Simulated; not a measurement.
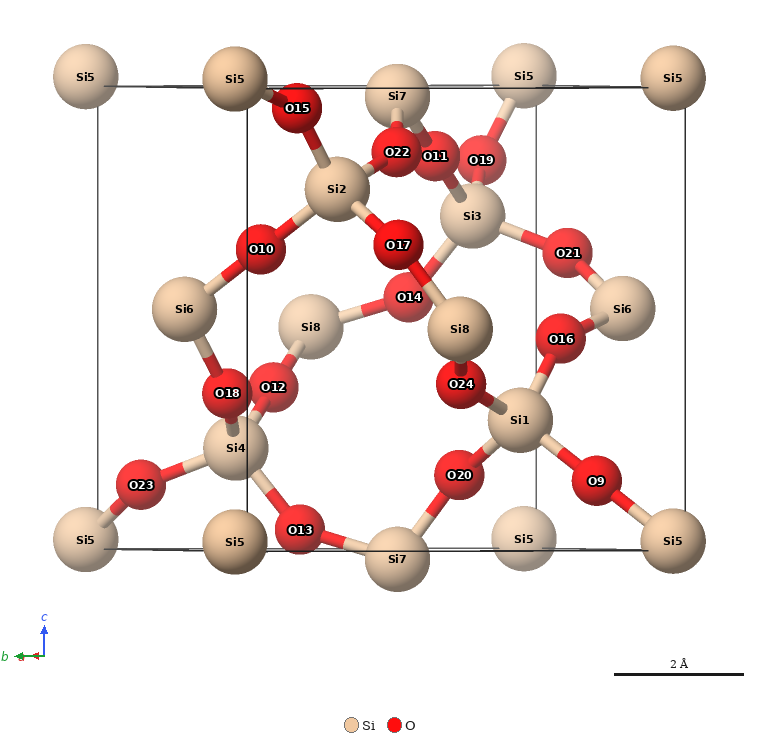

Fig. 1: The structure as given in the input (ball-and-stick view of the cell of the calculation, seen at an oblique angle; atoms are numbered from 1 in the order of the input). Near neighbours in the crystal (not all of them lie inside the picture): Si has 4 O at 1.62 to 1.64 Å; O has 2 Si at 1.62 to 1.64 Å.

**Geometry relaxation, with input and output: SiO$_{2}$ (part 1 of 3)**

- system: SiO$_{2}$ (P2₁3, 24 atoms in the cell)
- method: DFT, PBE, plane-wave PAW, default files, scalar-relativistic, frozen cores, no spin polarisation

Its volume is 1.02 times that of the source entry. It belongs to a series of runs on one base structure; here: volume scaled by 1.02, ions relaxed. Figures and captions count atoms from 1; the log counts them from 0 in places.

**Input file**
```yaml
crystal:
  lattice:
    - [7.2074186004, 0.0, 0.0]
    - [0.0, 7.2074186004, 0.0]
    - [0.0, 0.0, 7.2074186004]
  atoms:
    - { symbol: Si, position: [0.2807081729, 0.2807081729, 0.2807081729] }
    - { symbol: Si, position: [0.2192918271, 0.7192918271, 0.7807081729] }
    - { symbol: Si, position: [0.7807081729, 0.2192918271, 0.7192918271] }
    - { symbol: Si, position: [0.7192918271, 0.7807081729, 0.2192918271] }
    - { symbol: Si, position: [1.02058365, 1.02058365, 1.02058365] }
    - { symbol: Si, position: [0.47941635, -0.02058365, 0.52058365] }
    - { symbol: Si, position: [0.52058365, 0.47941635, -0.02058365] }
    - { symbol: Si, position: [-0.02058365, 0.52058365, 0.47941635] }
    - { symbol: O, position: [0.1505388219, 0.1505388219, 0.1505388219] }
    - { symbol: O, position: [0.3494611781, 0.8494611781, 0.6505388219] }
    - { symbol: O, position: [0.6505388219, 0.3494611781, 0.8494611781] }
    - { symbol: O, position: [0.8494611781, 0.6505388219, 0.3494611781] }
    - { symbol: O, position: [0.6398190424, 0.6615812792, 0.0434330207] }
    - { symbol: O, position: [0.8601809576, 0.3384187208, 0.5434330207] }
    - { symbol: O, position: [0.1398190424, 0.8384187208, 0.9565669793] }
    - { symbol: O, position: [0.3601809576, 0.1615812792, 0.4565669793] }
    - { symbol: O, position: [0.0434330207, 0.6398190424, 0.6615812792] }
    - { symbol: O, position: [0.5434330207, 0.8601809576, 0.3384187208] }
    - { symbol: O, position: [0.9565669793, 0.1398190424, 0.8384187208] }
    - { symbol: O, position: [0.4565669793, 0.3601809576, 0.1615812792] }
    - { symbol: O, position: [0.6615812792, 0.0434330207, 0.6398190424] }
    - { symbol: O, position: [0.3384187208, 0.5434330207, 0.8601809576] }
    - { symbol: O, position: [0.8384187208, 0.9565669793, 0.1398190424] }
    - { symbol: O, position: [0.1615812792, 0.4565669793, 0.3601809576] }
kpoints:
  mp_grid: { grid: [4, 4, 4] }
scf:
  occupations: { method: fermi_dirac, width: 0.02 }
hamiltonian:
  xc: pbe
  pseudopotentials: { kind: paw, frozen_core: stored }
output:
  forces: true
  stress: true
  populations: true
  efg: { quadrupole_moments_barn: { O: -0.02558 } }
  write_density: true
  write_potential: true
  elf: true
  volumetric_format: npy
relax:
  f_tol: 0.02
  max_steps: 60
```

Launched with:
```bash
dft run input.yaml --threads 4 --pin off --max-ram 8192MiB --backend cpu --events-out ev --progress --plain --runs-dir out
```

**The program's output**
```
Warning: output.stress: scf.convergence.dr2_threshold = 1e-7 eV (the SCF's general default) is looser than the 2.4e-9 eV advised for a printed stress (1e-10 eV for each atom of the cell: 24). What an SCF threshold leaves in a stress goes as its square root, and in the free energy as the threshold itself, and one threshold admits the most on a small cell: of the crystals measured, under no hybrid functional and no lock of the moments, on runs that ended without the residual-converged pass, on stresses that held no estimate of that error, the worst erred by over 100 MPa in a component at 1e-7 eV an atom and by under 5 at 1e-10. Every solve of this run answers to scf.convergence.dr2_threshold, and the tensor of one is reported: a single SCF on the reported geometry and on this run's grids (its basis.xc_grid and basis.ecutrho_ratio typed), with scf.convergence.dr2_threshold at 2.4e-9 eV or tighter, prints it and tightens no other solve. Else set scf.convergence.dr2_threshold to 2.4e-9 eV or tighter. The threshold is an SCF's pass mark: one that does not reach it within its budget of iterations ends unconverged, or closes short of it on a stop that the run arms, and scf.convergence.dr2_threshold's page says what that costs each kind of run
Engine: dft, x86_64-unknown-linux-gnu
Pseudopotentials: kind: paw
Pseudopotential: Si, paw, valence charge 4, recommended cutoff 420 eV (normal), Si.paw
Pseudopotential: O, paw, valence charge 6, recommended cutoff 420 eV (normal), O.paw
Functional definition: PBE
  parameter kappa = 0.804
  parameter beta = 0.06672455060314922
  exchange = pbe_x(kappa = kappa, mu = beta*pi^2/3)
  correlation = pbe_c(beta = beta)
Crystal: 24 atoms, lattice volume = 374.403 Å³
Basis set: ecut = 420 eV, 7249 PW (Γ), exchange–correlation on 100×100×100 points (8 copies of the dense FFT grid, shifted against one another)
Bands: 88, of which v1, the nominal top of the filled ones, is band 64 counted from 1 (63 counted from 0)
Symmetry: 12 space group operations
Space group: P213 (ITA 198), of the structure as read, at distance tolerance 7.2e-5 Å
k-points: 11 of 64 (time reversal used)
Non-local potential: Si, projectors of the file, l = 0: 2, l = 1: 2, l = 2: 2
Non-local potential: O, projectors of the file, l = 0: 2, l = 1: 2, l = 2: 1
PAW form: soft (Blöchl's): semilocal exchange-correlation on the pseudo side does not see the compensation charge
PAW one-centre angular grid: Si, 110 points (default); XC on 64 Gauss nodes
PAW one-centre angular grid: O, 110 points (default); XC on 64 Gauss nodes
Initial density: superposition of atomic densities (neutral atoms: chi_scale 0, normalization atom), corrected by the library's trained network
Initial wavefunctions: pseudopotential atomic-orbital guess
Functional: x = pbe(κ = 0.804, μ = 0.2195149727645171), c = pbe(β = 0.06672455060314922)
SCF iter   1: F=—  HF=-14192.636874 eV  |F-HF|=—  |Δ(HF+E_count)|=         —  Δρ=1.17e-3  dr2=3.36e-3  ethr=1.77e-3  ⟨swp⟩=7.3  Hψ=4930  notcnv=0  defer=82
preconditioner: auto → Resta (q_TF=auto, 2.281 Å⁻¹)  ε∞=2.8  [insulator: Δε(μ)=5.550 eV  Ē_g=16.293 eV  σ=0.020 eV  W_gap=1.00  n_scr=80 (ndim 8)  ℏωp=21.7 eV  f_vac=0.260  D(μ)=0.00/eV (n_scr^D=0)  ε∞_Penn≈2.8]
SCF iter   2: F=—  HF=-14192.638342 eV  |F-HF|=—  |Δ(HF+E_count)|=   1.47e-3  Δρ=5.33e-4  dr2=3.89e-4  ethr=2.62e-6  ⟨swp⟩=2.2  Hψ=1798  notcnv=0  defer=214
SCF iter   3: F=—  HF=-14192.639523 eV  |F-HF|=—  |Δ(HF+E_count)|=   1.18e-3  Δρ=2.24e-4  dr2=1.11e-4  ethr=3.04e-7  ⟨swp⟩=2.0  Hψ=1292  notcnv=0  defer=214
SCF iter   4: F=—  HF=-14192.639831 eV  |F-HF|=—  |Δ(HF+E_count)|=   3.08e-4  Δρ=4.29e-5  dr2=5.52e-6  ethr=8.66e-8  ⟨swp⟩=2.0  Hψ=1307  notcnv=0  defer=214
iter 5 did not close the SCF: its close was put off for the readings that it lacked (scf_convergence_deferred on its scf_iter line)
SCF iter   5: F=-14192.639834 eV  HF=-14192.639833 eV  |F-HF|=3.98e-7  |Δ(HF+E_count)|=   2.60e-6  Δρ=1.90e-5  dr2=1.14e-6  ethr=4.31e-9  ⟨swp⟩=2.0  Hψ=1412  notcnv=0  defer=214
SCF iter   6: F=-14192.639834 eV  HF=-14192.639834 eV  |F-HF|=2.63e-8  |Δ(HF+E_count)|=   7.13e-7  Δρ=3.53e-6  dr2=5.07e-8  ethr=8.93e-10  ⟨swp⟩=7.7  Hψ=6418  notcnv=0
SCF 1 converged in 6 iterations: F = -14192.639834 eV  dr2 = 5.07e-8
  greatest PAW one-centre occupation: 0.860 electrons in one spin orbital (limit 2), on the O atom at site 23 (counted from 0), in its partial waves of l = 0
relax step   1: F+E_penalty+E_count = -14192.63983402 eV  Δ(F+E_penalty+E_count) = +0.000e0 eV  max|allowed force component| = 1.493e-1 eV/Å  Δτ_max = 0.0000 Å  (6 SCF iters, dr2 threshold 1.00e-5 eV, accepted)
Initial density: handed on by an earlier stage of this run
Initial wavefunctions: those handed on with the density
iter 1 solved again at ethr=6.64e-6 eV; its pass at ethr=3.10e-3 eV (dr2=8.50e-3 eV) is discarded
SCF iter   1: F=—  HF=-14192.664135 eV  |F-HF|=—  |Δ(HF+E_count)|=         —  Δρ=1.92e-3  dr2=8.30e-3  ethr=6.64e-6  ⟨swp⟩=3.0  Hψ=3399  notcnv=0  defer=214
preconditioner: auto → Resta (q_TF=auto, 2.281 Å⁻¹)  ε∞=2.8  [insulator: Δε(μ)=5.589 eV  Ē_g=16.341 eV  σ=0.020 eV  W_gap=1.00  n_scr=80 (ndim 8)  ℏωp=21.7 eV  f_vac=0.260  D(μ)=0.00/eV (n_scr^D=0)  ε∞_Penn≈2.8]
SCF iter   2: F=—  HF=-14192.662458 eV  |F-HF|=—  |Δ(HF+E_count)|=   1.68e-3  Δρ=9.70e-4  dr2=2.07e-3  ethr=6.48e-6  ⟨swp⟩=2.1  Hψ=1341  notcnv=0  defer=214
SCF iter   3: F=—  HF=-14192.662213 eV  |F-HF|=—  |Δ(HF+E_count)|=   2.46e-4  Δρ=2.91e-4  dr2=2.05e-4  ethr=1.62e-6  ⟨swp⟩=2.0  Hψ=1204  notcnv=0  defer=214
SCF iter   4: F=—  HF=-14192.661404 eV  |F-HF|=—  |Δ(HF+E_count)|=   8.09e-4  Δρ=5.84e-5  dr2=7.80e-6  ethr=1.60e-7  ⟨swp⟩=2.0  Hψ=1409  notcnv=0  defer=214
SCF iter   5: F=-14192.661409 eV  HF=-14192.661409 eV  |F-HF|=3.70e-7  |Δ(HF+E_count)|=   4.55e-6  Δρ=1.03e-5  dr2=4.55e-7  ethr=1.09e-9  ⟨swp⟩=10.0  Hψ=6886  notcnv=0
SCF 2 converged in 5 iterations: F = -14192.661409 eV  dr2 = 4.55e-7
  greatest PAW one-centre occupation: 0.860 electrons in one spin orbital (limit 2), on the O atom at site 21 (counted from 0), in its partial waves of l = 0
relax step   2: F+E_penalty+E_count = -14192.66140927 eV  Δ(F+E_penalty+E_count) = -2.158e-2 eV  max|allowed force component| = 1.151e-1 eV/Å  Δτ_max = 0.0122 Å  (5 SCF iters, dr2 threshold 1.39e-6 eV, accepted)
SCF iter   1: F=—  HF=-14192.688739 eV  |F-HF|=—  |Δ(HF+E_count)|=         —  Δρ=4.62e-3  dr2=4.90e-2  ethr=3.85e-4  ⟨swp⟩=4.0  Hψ=2205  notcnv=0  defer=214
preconditioner: auto → Resta (q_TF=auto, 2.281 Å⁻¹)  ε∞=2.7  [insulator: Δε(μ)=5.647 eV  Ē_g=16.453 eV  σ=0.020 eV  W_gap=1.00  n_scr=80 (ndim 8)  ℏωp=21.7 eV  f_vac=0.264  D(μ)=0.00/eV (n_scr^D=0)  ε∞_Penn≈2.7]
SCF iter   2: F=—  HF=-14192.677301 eV  |F-HF|=—  |Δ(HF+E_count)|=   1.14e-2  Δρ=2.21e-3  dr2=1.19e-2  ethr=3.83e-5  ⟨swp⟩=3.0  Hψ=1696  notcnv=0  defer=214
SCF iter   3: F=—  HF=-14192.675117 eV  |F-HF|=—  |Δ(HF+E_count)|=   2.18e-3  Δρ=8.29e-4  dr2=1.61e-3  ethr=9.30e-6  ⟨swp⟩=2.2  Hψ=1334  notcnv=0  defer=214
SCF iter   4: F=—  HF=-14192.674784 eV  |F-HF|=—  |Δ(HF+E_count)|=   3.33e-4  Δρ=1.85e-4  dr2=8.02e-5  ethr=1.26e-6  ⟨swp⟩=2.0  Hψ=1403  notcnv=0  defer=214
SCF iter   5: F=—  HF=-14192.674211 eV  |F-HF|=—  |Δ(HF+E_count)|=   5.73e-4  Δρ=8.62e-5  dr2=1.94e-5  ethr=6.27e-8  ⟨swp⟩=2.0  Hψ=1451  notcnv=0  defer=214
SCF iter   6: F=—  HF=-14192.674207 eV  |F-HF|=—  |Δ(HF+E_count)|=   3.65e-6  Δρ=2.60e-5  dr2=1.87e-6  ethr=1.52e-8  ⟨swp⟩=2.0  Hψ=1395  notcnv=0  defer=214
SCF iter   7: F=-14192.674208 eV  HF=-14192.674208 eV  |F-HF|=8.78e-8  |Δ(HF+E_count)|=   5.74e-7  Δρ=9.88e-6  dr2=2.89e-7  ethr=6.47e-10  ⟨swp⟩=10.0  Hψ=6656  notcnv=0
SCF 3 converged in 7 iterations: F = -14192.674208 eV  dr2 = 2.89e-7
  greatest PAW one-centre occupation: 0.861 electrons in one spin orbital (limit 2), on the O atom at site 22 (counted from 0), in its partial waves of l = 0
relax step   3: F+E_penalty+E_count = -14192.67420790 eV  Δ(F+E_penalty+E_count) = -1.280e-2 eV  max|allowed force component| = 2.900e-1 eV/Å  Δτ_max = 0.0320 Å  (7 SCF iters, dr2 threshold 8.28e-7 eV, accepted)
SCF iter   1: F=—  HF=-14192.692140 eV  |F-HF|=—  |Δ(HF+E_count)|=         —  Δρ=2.66e-3  dr2=2.10e-2  ethr=5.32e-5  ⟨swp⟩=4.5  Hψ=2274  notcnv=0  defer=214
preconditioner: auto → Resta (q_TF=auto, 2.281 Å⁻¹)  ε∞=2.7  [insulator: Δε(μ)=5.641 eV  Ē_g=16.450 eV  σ=0.020 eV  W_gap=1.00  n_scr=80 (ndim 8)  ℏωp=21.7 eV  f_vac=0.266  D(μ)=0.00/eV (n_scr^D=0)  ε∞_Penn≈2.7]
SCF iter   2: F=—  HF=-14192.684686 eV  |F-HF|=—  |Δ(HF+E_count)|=   7.45e-3  Δρ=1.27e-3  dr2=4.70e-3  ethr=1.64e-5  ⟨swp⟩=2.1  Hψ=1712  notcnv=0  defer=214
SCF iter   3: F=—  HF=-14192.683163 eV  |F-HF|=—  |Δ(HF+E_count)|=   1.52e-3  Δρ=3.01e-4  dr2=1.96e-4  ethr=3.67e-6  ⟨swp⟩=2.0  Hψ=1371  notcnv=0  defer=214
SCF iter   4: F=-14192.683123 eV  HF=-14192.683123 eV  |F-HF|=7.80e-7  |Δ(HF+E_count)|=   3.92e-5  Δρ=9.13e-5  dr2=1.55e-5  ethr=3.90e-8  ⟨swp⟩=10.0  Hψ=7974  notcnv=0
SCF 4 converged in 4 iterations: F = -14192.683123 eV  dr2 = 1.55e-5
relax step   4: F+E_penalty+E_count = -14192.68312260 eV  Δ(F+E_penalty+E_count) = -8.915e-3 eV  max|allowed force component| = 1.560e-1 eV/Å  Δτ_max = 0.0174 Å  (4 SCF iters, dr2 threshold 5.00e-5 eV, accepted)
SCF iter   1: F=—  HF=-14192.691828 eV  |F-HF|=—  |Δ(HF+E_count)|=         —  Δρ=1.66e-3  dr2=7.06e-3  ethr=1.43e-4  ⟨swp⟩=3.3  Hψ=2069  notcnv=0  defer=211
preconditioner: auto → Resta (q_TF=auto, 2.281 Å⁻¹)  ε∞=2.7  [insulator: Δε(μ)=5.627 eV  Ē_g=16.437 eV  σ=0.020 eV  W_gap=1.00  n_scr=80 (ndim 8)  ℏωp=21.7 eV  f_vac=0.266  D(μ)=0.00/eV (n_scr^D=0)  ε∞_Penn≈2.7]
SCF iter   2: F=—  HF=-14192.690497 eV  |F-HF|=—  |Δ(HF+E_count)|=   1.33e-3  Δρ=8.68e-4  dr2=1.74e-3  ethr=5.51e-6  ⟨swp⟩=2.1  Hψ=1620  notcnv=0  defer=211
SCF iter   3: F=—  HF=-14192.689685 eV  |F-HF|=—  |Δ(HF+E_count)|=   8.12e-4  Δρ=1.10e-4  dr2=2.74e-5  ethr=1.36e-6  ⟨swp⟩=2.1  Hψ=1289  notcnv=0  defer=211
SCF iter   4: F=—  HF=-14192.689692 eV  |F-HF|=—  |Δ(HF+E_count)|=   7.43e-6  Δρ=5.92e-5  dr2=9.17e-6  ethr=5.51e-9  ⟨swp⟩=11.3  Hψ=8516  notcnv=0
SCF iter   5: F=-14192.689692 eV  HF=-14192.689691 eV  |F-HF|=3.77e-7  |Δ(HF+E_count)|=   1.03e-6  Δρ=1.26e-5  dr2=4.68e-7  ethr=5.51e-9  ⟨swp⟩=10.5  Hψ=7939  notcnv=0
SCF 5 converged in 5 iterations: F = -14192.689692 eV  dr2 = 4.68e-7
relax step   5: F+E_penalty+E_count = -14192.68969153 eV  Δ(F+E_penalty+E_count) = -6.569e-3 eV  max|allowed force component| = 1.067e-2 eV/Å  Δτ_max = 0.0140 Å  (5 SCF iters, dr2 threshold 7.05e-6 eV, accepted)
iter 1 solved again at ethr=3.89e-10 eV; its pass at ethr=3.10e-3 eV (dr2=4.98e-7 eV) is discarded
SCF iter   1: F=—  HF=-14192.689517 eV  |F-HF|=—  |Δ(HF+E_count)|=         —  Δρ=1.31e-5  dr2=4.99e-7  ethr=3.89e-10  ⟨swp⟩=1.0  Hψ=2332  notcnv=0  defer=211
preconditioner: auto → Resta (q_TF=auto, 2.281 Å⁻¹)  ε∞=2.7  [insulator: Δε(μ)=5.628 eV  Ē_g=16.438 eV  σ=0.020 eV  W_gap=1.00  n_scr=80 (ndim 8)  ℏωp=21.7 eV  f_vac=0.266  D(μ)=0.00/eV (n_scr^D=0)  ε∞_Penn≈2.7]
SCF iter   2: F=—  HF=-14192.689691 eV  |F-HF|=—  |Δ(HF+E_count)|=   1.74e-4  Δρ=6.86e-6  dr2=1.71e-7  ethr=3.89e-10  ⟨swp⟩=2.0  Hψ=1461  notcnv=0  defer=211
SCF iter   3: F=-14192.689692 eV  HF=-14192.689692 eV  |F-HF|=3.30e-8  |Δ(HF+E_count)|=   1.73e-7  Δρ=3.69e-6  dr2=5.43e-8  ethr=7.81e-11  ⟨swp⟩=9.0  Hψ=5783  notcnv=0
SCF 6 converged in 3 iterations: F = -14192.689692 eV  dr2 = 5.43e-8
  greatest PAW one-centre occupation: 0.861 electrons in one spin orbital (limit 2), on the O atom at site 15 (counted from 0), in its partial waves of l = 0
relax step   6: F+E_penalty+E_count = -14192.68969162 eV  Δ(F+E_penalty+E_count) = -8.740e-8 eV  max|allowed force component| = 1.070e-2 eV/Å  Δτ_max = 0.0000 Å  (3 SCF iters, accepted)
```

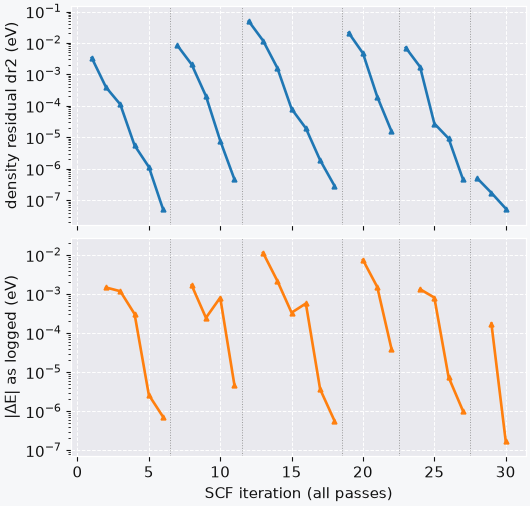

Fig. 2: Convergence of the self-consistent field: density residual dr2 and size of the energy change against the SCF iteration. The dotted lines part the SCF passes of the relaxation: geometry steps, rejected trials and re-solves on a re-selected basis. The 6 passes take 3 to 7 iterations each, 30 in all.

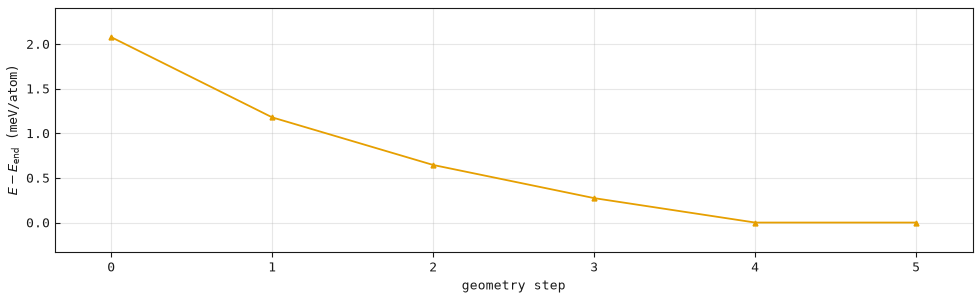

Fig. 3: Progress of the relaxation, step by step (the first geometry is step 0 here and step 1 in the log).

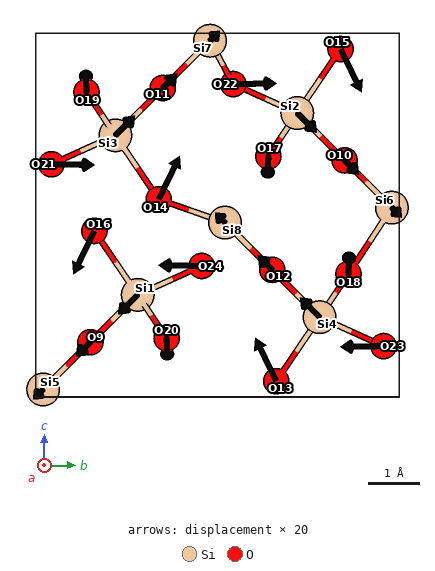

Fig. 4: The starting structure with the displacements as black arrows, magnified 20 times (ball-and-stick view of the cell of the calculation, along the a axis). The largest moves, 0.048 Å, are those of 12 atoms (O13, O14, O15, O16 and others). By element the largest moves are O 0.048 Å, Si 0.034 Å. The cell stays as it was. Among the contacts that change: Si1–O16 1.635 → 1.624 Å, Si5–O15 1.636 → 1.625 Å, Si1–O9 1.625 → 1.616 Å, Si5–O9 1.622 → 1.615 Å. Among the angles that change: Si3–O14–Si8 145.5° → 147.7°. The space group stays P2_13 (No. 198). Over 5 geometry steps the energy falls by 2.1 meV per atom. Largest force component: 0.15 eV/Å at the start, 0.011 eV/Å at the end. (Atoms are counted from 1 in the order of the input.)

The run behind this (24 atoms in its input) took 31 s (wall time) on 4 threads of Intel Xeon 6975P-C (Granite Rapids), with a peak memory of 1.1 GiB. The host was shared, so the time is rough. The program was a development build.
